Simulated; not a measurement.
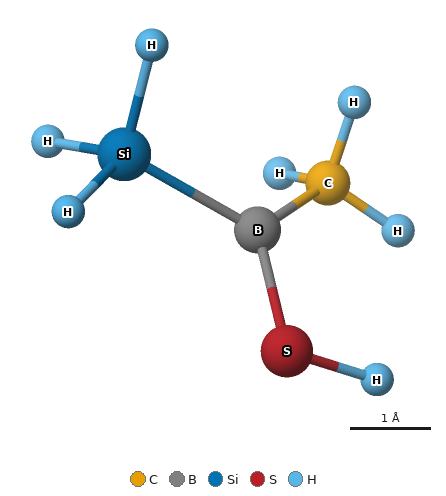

**Figure 1.** The input geometry (ball-and-stick view, seen at a tilt).

**Molecular dynamics of CH7BSSi (part 1 of 2)**

CH7BSSi, SMILES CB([SiH3])S, computed with RKS r2SCAN/6-31G*.

The geometry comes from this level: PBE0-D4/def2-TZVP. Figures and captions count atoms from 1; the log counts them from 0 in places.

**Input**
```yaml
crystal:
  periodic: [false, false, false]
  atoms:
    - {symbol: C, position_ang: [-0.083827, 1.143770, -0.937210]}
    - {symbol: B, position_ang: [-0.251057, -0.249821, -0.248905]}
    - {symbol: Si, position_ang: [0.651547, -0.671659, 1.512005]}
    - {symbol: S, position_ang: [-1.226930, -1.569367, -0.926286]}
    - {symbol: H, position_ang: [0.978389, 1.351951, -1.109580]}
    - {symbol: H, position_ang: [-0.426257, 1.936268, -0.261631]}
    - {symbol: H, position_ang: [-0.613061, 1.251341, -1.887070]}
    - {symbol: H, position_ang: [0.368126, -2.047284, 2.004824]}
    - {symbol: H, position_ang: [0.207108, 0.296728, 2.555743]}
    - {symbol: H, position_ang: [2.129189, -0.522913, 1.373630]}
    - {symbol: H, position_ang: [-1.667829, -0.976214, -2.054819]}
basis:
  gaussian: {orbitals: "6-31G*"}
hamiltonian: {xc: {name: r2SCAN}}
md: {timestep: 0.5 fs, n_steps: 50, ensemble: nvt_nose_hoover, temperature: 500, initial_velocities: maxwell_boltzmann, seed: 184}
```

Hardware: 2 threads of AMD EPYC, 11 GiB of memory available, shared host.

Run as:
```bash
dft run in.yaml --threads 2 --pin off --events-out ev --progress --plain --max-ram 4352MiB
```

**What the program printed**
```
Functional definition: r2SCAN
  name "r2SCAN"
  cite "Furness, Kaplan, Ning, Perdew & Sun, J. Phys. Chem. Lett. 11, 8208 (2020) doi:10.1021/acs.jpclett.0c02405"
  cite "Furness, Kaplan, Ning, Perdew & Sun, J. Phys. Chem. Lett. 11, 9248 (2020) doi:10.1021/acs.jpclett.0c03077"
  parent r2scan
  parameter k0 = 0.174
  parameter k1 = 0.065
  parameter a1 = 4.9479
  exchange = r2scan_x(k0 = k0, k1 = k1, a1 = a1)
  correlation = r2scan_c
1040 factors; their error is unknown
mean field evaluation 1: about -20532.5322 eV, gradient 4.3e1 eV
mean field evaluation 2: about -20528.4078 eV, gradient 5.6e1 eV
mean field evaluation 4: about -20537.2760 eV, gradient 3.6e0 eV
mean field evaluation 8: about -20537.3204 eV, gradient 4.6e-2 eV
mean field evaluation 16: about -20537.2385 eV, gradient 5.7e-5 eV
mean field -20537.23845119 eV, -754.7295924409 hartree, gradient 5.7e-5 eV, S^2 0.000000; 0 other end points of the search recorded, 0 dependent functions left out
the calculation of the forces begins
reference -20537.23846126 eV, -754.7295928111 hartree; 24, 24 occupied and 58, 58 virtual orbitals, 1040 factors
md step     0: t =     0.00 fs  T =   500.0 K  F+E_penalty+E_count = -20537.23845119 eV  E_kin = 0.581670 eV  conserved = -20536.65678119 eV  (26 SCF iters)
these checks for a lower state are left out or cut short: starts, cluster_reference, orbital_swaps, neighbouring_geometries, increment
1040 factors; their error is unknown
mean field -20537.22836725 eV, -754.7292218631 hartree, gradient 9.9e-6 eV, S^2 0.000000; 0 other end points of the search recorded, 0 dependent functions left out
the calculation of the forces begins
reference -20537.22837732 eV, -754.7292222333 hartree; 24, 24 occupied and 58, 58 virtual orbitals, 1040 factors
md step     1: t =     0.50 fs  T =   491.5 K  F+E_penalty+E_count = -20537.22836725 eV  E_kin = 0.571741 eV  conserved = -20536.65662612 eV  (29 SCF iters)
[... from here on the SCF iterations and repeated set-up lines of each step are left out, up to the last step ...]
md step     2: t =     1.00 fs  T =   467.6 K  F+E_penalty+E_count = -20537.20029272 eV  E_kin = 0.544020 eV  conserved = -20536.65627362 eV  (29 SCF iters)
md step     3: t =     1.50 fs  T =   433.2 K  F+E_penalty+E_count = -20537.15975989 eV  E_kin = 0.503948 eV  conserved = -20536.65581500 eV  (29 SCF iters)
md step     4: t =     2.00 fs  T =   394.2 K  F+E_penalty+E_count = -20537.11393082 eV  E_kin = 0.458560 eV  conserved = -20536.65537958 eV  (29 SCF iters)
md step     5: t =     2.50 fs  T =   356.3 K  F+E_penalty+E_count = -20537.06960627 eV  E_kin = 0.414542 eV  conserved = -20536.65508231 eV  (30 SCF iters)
md step     6: t =     3.00 fs  T =   323.7 K  F+E_penalty+E_count = -20537.03146137 eV  E_kin = 0.376520 eV  conserved = -20536.65497356 eV  (31 SCF iters)
md step     7: t =     3.50 fs  T =   297.7 K  F+E_penalty+E_count = -20537.00126752 eV  E_kin = 0.346298 eV  conserved = -20536.65502125 eV  (30 SCF iters)
md step     8: t =     4.00 fs  T =   277.9 K  F+E_penalty+E_count = -20536.97835019 eV  E_kin = 0.323285 eV  conserved = -20536.65514081 eV  (30 SCF iters)
md step     9: t =     4.50 fs  T =   262.8 K  F+E_penalty+E_count = -20536.96084664 eV  E_kin = 0.305704 eV  conserved = -20536.65524920 eV  (31 SCF iters)
md step    10: t =     5.00 fs  T =   250.9 K  F+E_penalty+E_count = -20536.94699095 eV  E_kin = 0.291832 eV  conserved = -20536.65530084 eV  (30 SCF iters)
md step    11: t =     5.50 fs  T =   241.3 K  F+E_penalty+E_count = -20536.93585287 eV  E_kin = 0.280742 eV  conserved = -20536.65529466 eV  (30 SCF iters)
md step    12: t =     6.00 fs  T =   234.1 K  F+E_penalty+E_count = -20536.92739454 eV  E_kin = 0.272365 eV  conserved = -20536.65526037 eV  (31 SCF iters)
md step    13: t =     6.50 fs  T =   229.6 K  F+E_penalty+E_count = -20536.92205136 eV  E_kin = 0.267098 eV  conserved = -20536.65523660 eV  (31 SCF iters)
md step    14: t =     7.00 fs  T =   228.0 K  F+E_penalty+E_count = -20536.92016168 eV  E_kin = 0.265253 eV  conserved = -20536.65525176 eV  (31 SCF iters)
md step    15: t =     7.50 fs  T =   229.2 K  F+E_penalty+E_count = -20536.92151640 eV  E_kin = 0.266609 eV  conserved = -20536.65531764 eV  (31 SCF iters)
md step    16: t =     8.00 fs  T =   232.3 K  F+E_penalty+E_count = -20536.92516439 eV  E_kin = 0.270222 eV  conserved = -20536.65542740 eV  (31 SCF iters)
md step    17: t =     8.50 fs  T =   236.0 K  F+E_penalty+E_count = -20536.92951010 eV  E_kin = 0.274521 eV  conserved = -20536.65555774 eV  (29 SCF iters)
md step    18: t =     9.00 fs  T =   238.7 K  F+E_penalty+E_count = -20536.93266660 eV  E_kin = 0.277652 eV  conserved = -20536.65567473 eV  (31 SCF iters)
md step    19: t =     9.50 fs  T =   239.0 K  F+E_penalty+E_count = -20536.93297387 eV  E_kin = 0.277991 eV  conserved = -20536.65574263 eV  (31 SCF iters)
md step    20: t =    10.00 fs  T =   236.1 K  F+E_penalty+E_count = -20536.92955123 eV  E_kin = 0.274684 eV  conserved = -20536.65573332 eV  (30 SCF iters)
md step    21: t =    10.50 fs  T =   230.4 K  F+E_penalty+E_count = -20536.92272809 eV  E_kin = 0.268070 eV  conserved = -20536.65563584 eV  (31 SCF iters)
md step    22: t =    11.00 fs  T =   223.3 K  F+E_penalty+E_count = -20536.91419029 eV  E_kin = 0.259816 eV  conserved = -20536.65546743 eV  (31 SCF iters)
md step    23: t =    11.50 fs  T =   217.2 K  F+E_penalty+E_count = -20536.90669960 eV  E_kin = 0.252637 eV  conserved = -20536.65527553 eV  (30 SCF iters)
md step    24: t =    12.00 fs  T =   214.5 K  F+E_penalty+E_count = -20536.90334568 eV  E_kin = 0.249553 eV  conserved = -20536.65512933 eV  (31 SCF iters)
md step    25: t =    12.50 fs  T =   217.3 K  F+E_penalty+E_count = -20536.90646582 eV  E_kin = 0.252837 eV  conserved = -20536.65509712 eV  (30 SCF iters)
md step    26: t =    13.00 fs  T =   226.1 K  F+E_penalty+E_count = -20536.91659994 eV  E_kin = 0.263000 eV  conserved = -20536.65521051 eV  (30 SCF iters)
md step    27: t =    13.50 fs  T =   239.2 K  F+E_penalty+E_count = -20536.93200007 eV  E_kin = 0.278326 eV  conserved = -20536.65544205 eV  (30 SCF iters)
md step    28: t =    14.00 fs  T =   253.8 K  F+E_penalty+E_count = -20536.94904108 eV  E_kin = 0.295271 eV  conserved = -20536.65571197 eV  (30 SCF iters)
md step    29: t =    14.50 fs  T =   266.2 K  F+E_penalty+E_count = -20536.96342203 eV  E_kin = 0.309627 eV  conserved = -20536.65592824 eV  (30 SCF iters)
md step    30: t =    15.00 fs  T =   273.3 K  F+E_penalty+E_count = -20536.97158025 eV  E_kin = 0.317889 eV  conserved = -20536.65602930 eV  (31 SCF iters)
md step    31: t =    15.50 fs  T =   273.5 K  F+E_penalty+E_count = -20536.97166835 eV  E_kin = 0.318218 eV  conserved = -20536.65600427 eV  (30 SCF iters)
md step    32: t =    16.00 fs  T =   267.1 K  F+E_penalty+E_count = -20536.96378885 eV  E_kin = 0.310684 eV  conserved = -20536.65588027 eV  (30 SCF iters)
md step    33: t =    16.50 fs  T =   255.2 K  F+E_penalty+E_count = -20536.94963699 eV  E_kin = 0.296934 eV  conserved = -20536.65569813 eV  (31 SCF iters)
md step    34: t =    17.00 fs  T =   240.4 K  F+E_penalty+E_count = -20536.93189474 eV  E_kin = 0.279611 eV  conserved = -20536.65549530 eV  (31 SCF iters)
md step    35: t =    17.50 fs  T =   225.0 K  F+E_penalty+E_count = -20536.91364040 eV  E_kin = 0.261762 eV  conserved = -20536.65530078 eV  (30 SCF iters)
md step    36: t =    18.00 fs  T =   211.8 K  F+E_penalty+E_count = -20536.89786993 eV  E_kin = 0.246359 eV  conserved = -20536.65513762 eV  (30 SCF iters)
md step    37: t =    18.50 fs  T =   202.8 K  F+E_penalty+E_count = -20536.88711198 eV  E_kin = 0.235916 eV  conserved = -20536.65502447 eV  (28 SCF iters)
md step    38: t =    19.00 fs  T =   199.6 K  F+E_penalty+E_count = -20536.88310348 eV  E_kin = 0.232154 eV  conserved = -20536.65497981 eV  (31 SCF iters)
md step    39: t =    19.50 fs  T =   202.6 K  F+E_penalty+E_count = -20536.88650753 eV  E_kin = 0.235734 eV  conserved = -20536.65501424 eV  (31 SCF iters)
md step    40: t =    20.00 fs  T =   211.5 K  F+E_penalty+E_count = -20536.89673658 eV  E_kin = 0.246071 eV  conserved = -20536.65512955 eV  (31 SCF iters)
md step    41: t =    20.50 fs  T =   224.6 K  F+E_penalty+E_count = -20536.91194428 eV  E_kin = 0.261339 eV  conserved = -20536.65531135 eV  (31 SCF iters)
md step    42: t =    21.00 fs  T =   239.6 K  F+E_penalty+E_count = -20536.92927254 eV  E_kin = 0.278718 eV  conserved = -20536.65552719 eV  (31 SCF iters)
md step    43: t =    21.50 fs  T =   253.5 K  F+E_penalty+E_count = -20536.94537672 eV  E_kin = 0.294909 eV  conserved = -20536.65573025 eV  (30 SCF iters)
md step    44: t =    22.00 fs  T =   263.8 K  F+E_penalty+E_count = -20536.95715253 eV  E_kin = 0.306853 eV  conserved = -20536.65587453 eV  (31 SCF iters)
md step    45: t =    22.50 fs  T =   268.5 K  F+E_penalty+E_count = -20536.96244366 eV  E_kin = 0.312415 eV  conserved = -20536.65593287 eV  (30 SCF iters)
md step    46: t =    23.00 fs  T =   267.1 K  F+E_penalty+E_count = -20536.96044000 eV  E_kin = 0.310769 eV  conserved = -20536.65591314 eV  (30 SCF iters)
md step    47: t =    23.50 fs  T =   259.8 K  F+E_penalty+E_count = -20536.95154994 eV  E_kin = 0.302280 eV  conserved = -20536.65585332 eV  (30 SCF iters)
md step    48: t =    24.00 fs  T =   247.5 K  F+E_penalty+E_count = -20536.93682880 eV  E_kin = 0.287954 eV  conserved = -20536.65579305 eV  (30 SCF iters)
md step    49: t =    24.50 fs  T =   231.1 K  F+E_penalty+E_count = -20536.91738881 eV  E_kin = 0.268892 eV  conserved = -20536.65573897 eV  (31 SCF iters)
these checks for a lower state are left out or cut short: starts, cluster_reference, orbital_swaps, neighbouring_geometries, increment
1040 factors; their error is unknown
mean field -20536.89428157 eV, -754.7169444409 hartree, gradient 1.0e-5 eV, S^2 0.000000; 0 other end points of the search recorded, 0 dependent functions left out
the calculation of the forces begins
reference -20536.89429163 eV, -754.7169448104 hartree; 24, 24 occupied and 58, 58 virtual orbitals, 1040 factors
1040 factors; their error is unknown
mean field evaluation 416: about -20536.9769 eV, gradient 2.3e-1 eV
mean field -20536.89428157 eV, -754.7169444409 hartree, gradient 1.3e-5 eV, S^2 0.000000; 1 other end points of the search recorded, 0 dependent functions left out
the calculation of the forces begins
reference -20536.89429163 eV, -754.7169448104 hartree; 24, 24 occupied and 58, 58 virtual orbitals, 1040 factors
md step    50: t =    25.00 fs  T =   211.6 K  F+E_penalty+E_count = -20536.89428157 eV  E_kin = 0.246172 eV  conserved = -20536.65565865 eV  (29 SCF iters)
```

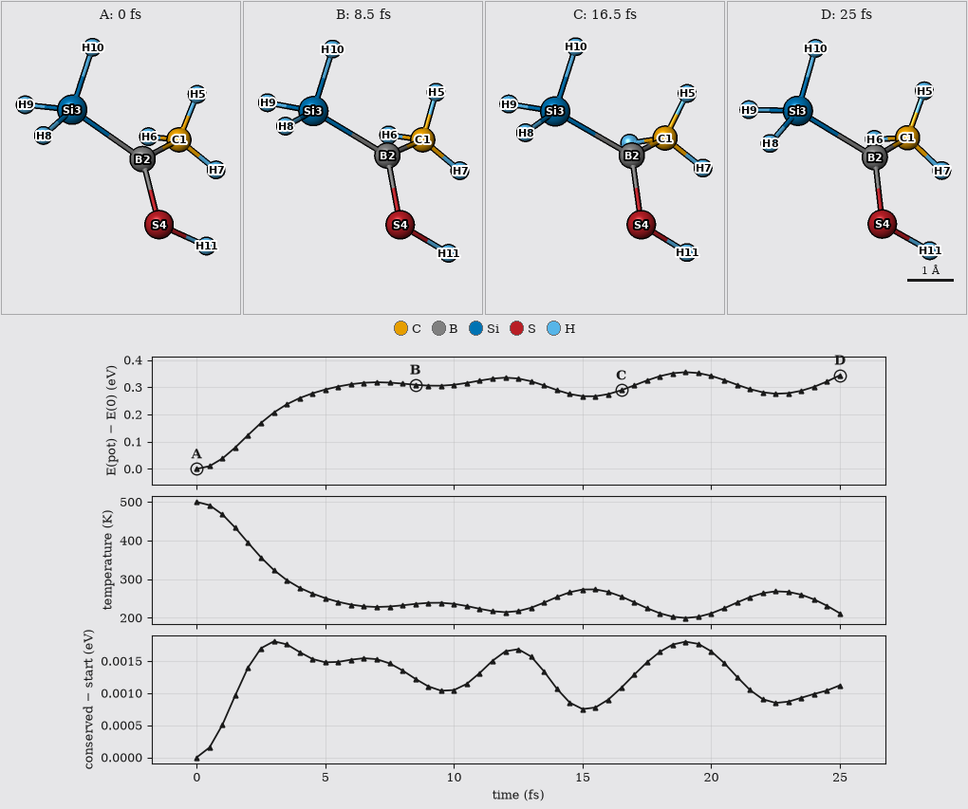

**Figure 2.** Frames of the molecular dynamics (ball-and-stick, seen at a tilt) above the curves, on which the letters mark them. The trajectory kept here has 51 frames over 25 fs. The temperature starts at 500 K, ranges from 200 to 500 K and averages 240 K over the second half. The potential energy ends 0.344 eV above its first value. The conserved quantity stays within 0.0018 eV. After an unweighted best fit of the last frame on the first, the root-mean-square displacement is 0.13 Å, and H5 has moved furthest (0.27 Å).

```
Total energy: -20536.89429163 eV, -754.7169448104 hartree
Atom 0 at    -0.068329     1.267568    -0.982817 Å, force     0.267004    -1.001049     1.166876 eV/Å
Atom 1 at    -0.183200    -0.239219    -0.375432 Å, force     0.606753     1.147744     1.583452 eV/Å
Atom 2 at     0.632824    -0.718338     1.513196 Å, force    -1.196995     1.233534    -0.830959 eV/Å
Atom 3 at    -1.220546    -1.588039    -0.869514 Å, force    -0.116445     0.198180    -0.619338 eV/Å
Atom 4 at     0.951248     1.685147    -1.112926 Å, force    -0.268948    -0.567256    -0.221366 eV/Å
Atom 5 at    -0.515209     1.987557    -0.269063 Å, force    -0.168695    -0.390233    -0.050155 eV/Å
Atom 6 at    -0.643695     1.286232    -1.882493 Å, force    -0.282560     0.511159    -1.077500 eV/Å
Atom 7 at     0.181063    -2.034059     1.950662 Å, force     0.234022    -0.726297     0.153416 eV/Å
Atom 8 at     0.099766     0.209745     2.581493 Å, force     0.074192    -0.042749    -0.287921 eV/Å
Atom 9 at     2.055919    -0.446020     1.439681 Å, force     0.912899    -0.247790     0.188031 eV/Å
Atom 10 at    -1.747206    -1.093114    -2.024794 Å, force    -0.061228    -0.115244    -0.004535 eV/Å
Dipole moment:    -0.058496     0.221890    -0.324306 e Å
```

**Trajectory as extended XYZ (Å, eV, eV/Å), 19 of the 51 frames kept, from step=0 to step=50**
```
11
Properties=species:S:1:pos:R:3:forces:R:3 step=0 time_fs=0.0 energy=-20537.23845 temperature=500.0
C    -0.0838    1.1438   -0.9372    0.0001  -0.0022   0.0055
B    -0.2511   -0.2498   -0.2489    0.1454   0.0740   0.1833
Si    0.6515   -0.6717    1.5120   -0.0264  -0.0148  -0.0326
S    -1.2269   -1.5694   -0.9263   -0.1242  -0.3098   0.0122
H     0.9784    1.3520   -1.1096    0.1290   0.0354  -0.0297
H    -0.4263    1.9363   -0.2616   -0.0421   0.1067   0.0732
H    -0.6131    1.2513   -1.8871   -0.0694   0.0484  -0.1486
H     0.3681   -2.0473    2.0048    0.0043  -0.0433   0.0373
H     0.2071    0.2967    2.5557    0.0037   0.0346   0.0554
H     2.1292   -0.5229    1.3736    0.0615   0.0100   0.0198
H    -1.6678   -0.9762   -2.0548   -0.0819   0.0610  -0.1757
11
Properties=species:S:1:pos:R:3:forces:R:3 step=3 time_fs=1.5 energy=-20537.15976 temperature=433.2
C    -0.0883    1.1495   -0.9491    0.7920   0.2131   1.3043
B    -0.2343   -0.2406   -0.2562   -0.1662  -0.2069   0.0668
Si    0.6444   -0.6738    1.5133    0.8941  -0.5772   0.0033
S    -1.2283   -1.5716   -0.9241    0.2496  -0.4539   0.6794
H     0.9794    1.3941   -1.0672   -0.0073  -0.1569  -0.3323
H    -0.3966    1.9417   -0.2481   -0.2782  -0.0552  -0.0144
H    -0.6183    1.2677   -1.8647   -0.4263   0.1927  -1.0218
H     0.4200   -2.0914    2.0257   -0.0640   0.5433  -0.1864
H     0.2177    0.3006    2.5493   -0.0427   0.0696   0.1507
H     2.1726   -0.5476    1.3759   -0.6848   0.0387   0.0645
H    -1.6838   -1.0132   -2.0361   -0.2661   0.3927  -0.7141
11
Properties=species:S:1:pos:R:3:forces:R:3 step=6 time_fs=3.0 energy=-20537.03146 temperature=323.7
C    -0.0913    1.1557   -0.9588    1.1693   0.4814   1.8022
B    -0.2179   -0.2317   -0.2633   -0.4726  -0.4585  -0.0624
Si    0.6380   -0.6764    1.5146    1.5193  -0.9311   0.0524
S    -1.2295   -1.5741   -0.9214    0.4584  -0.3790   0.9165
H     0.9801    1.4329   -1.0318   -0.1675  -0.3250  -0.5986
H    -0.3729    1.9461   -0.2349   -0.4787  -0.2008  -0.1159
H    -0.6320    1.2880   -1.8631   -0.3765   0.2383  -1.0984
H     0.4704   -2.1242    2.0426   -0.1829   0.9176  -0.3356
H     0.2275    0.3058    2.5460   -0.0709   0.0655   0.1919
H     2.2017   -0.5714    1.3794   -1.1078   0.0988   0.0771
H    -1.7053   -1.0421   -2.0320   -0.2901   0.4928  -0.8293
```

Cost: the run behind this (11 atoms in its input) needed 1.9 min of wall time on 2 threads of AMD EPYC 7R32. The machine was shared, so the time is rough. The program was a development build.
